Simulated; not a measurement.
Start from this file.

```
Ga Sb P
1.0
     6.90502    0.00000    0.00000
     0.00000    4.18717    0.00000
     0.00000    0.00000    7.25240
Ga Sb P
4 3 1
Cartesian
  3.4560 2.0936 1.2087
  3.4560 0.0000 4.8349
  0.0034 2.0936 6.0437
  0.0034 0.0000 2.4175
  6.0378 2.0936 1.2087
  2.5852 2.0936 6.0437
  2.5852 0.0000 2.4175
  6.0378 0.0000 4.8349
```

What would you see if this were drawn?

Chemical formula Ga₄Sb₃P. Symmetry: Pm (No. 6), primitive monoclinic lattice. It has 8 atoms to the cell (4 Ga, 3 Sb, 1 P). About every Sb there are four Ga in a tetrahedral arrangement at 2.57 to 2.58 Å. Around each P lie four Ga in a tetrahedral arrangement at 2.57 to 2.58 Å. The bonds build a three-dimensional framework.

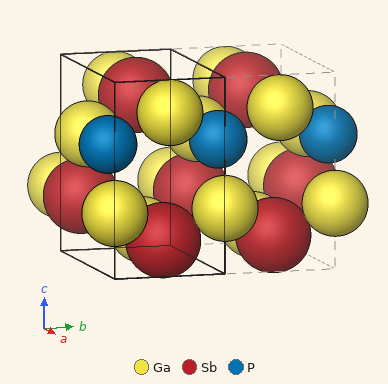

This space-filling model is shown slightly off an axis. The conventional unit cell (solid box) is repeated to 1×2×1 cells.

The structure was taken from a structure listed in the Materials Project, with elements exchanged, so it need not be a known form of the compound. Earlier steps of the study may have refined or changed the cell and positions. It was set up as input for a calculation with the program.

Cost: the PBEsol cell relaxation behind this (8 atoms in its input) was stopped at its time limit after 6 min of wall time on one thread of Arm Neoverse V2, with a peak memory of 1.3 GiB. The command was `dft run input.yaml --threads 1 --pin off --max-ram 2560MiB --backend cpu --events-out ev --progress --plain --runs-dir out`. The host was shared, and the program was a development build.
